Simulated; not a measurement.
# Which axis? Three views of CsHgBr₃

CsHgBr₃ in the tetragonal space group I4/mmm; a = 7.924 Å and c = 11.079 Å. Cell and atoms were relaxed with PBEsol.

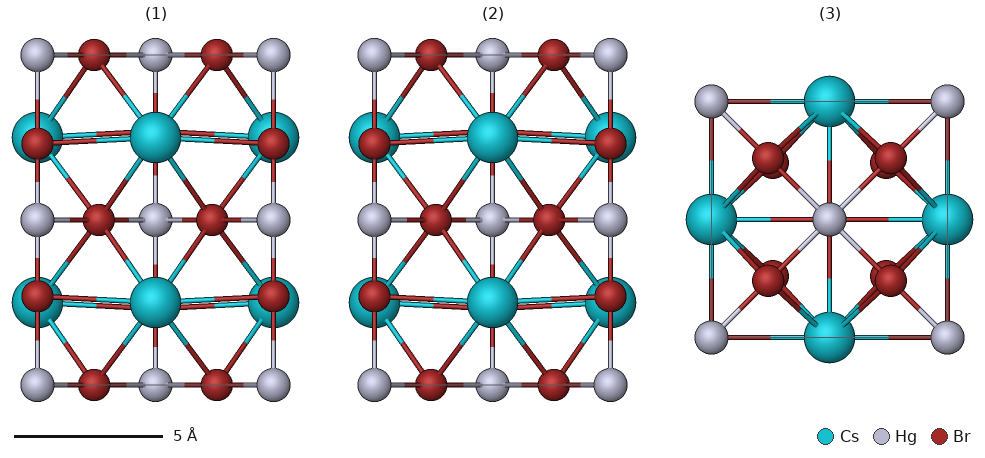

**Which panel looks down c?** Panel (3). Down c the outline of a tetragonal cell is a square, 7.92 Å on a side. The other two show rectangles of 7.92 by 11.08 Å.

Atoms that lie behind one another merge in such a view: the 45 balls drawn show at 27 places down a, 27 places down b and 17 places down c.

The run (cell relaxation, PBEsol, CsHgBr3, 10 atoms, k-mesh 6×6×6, cutoff 420 eV) took 31 s on 4 threads of Arm Neoverse V2, shared host.
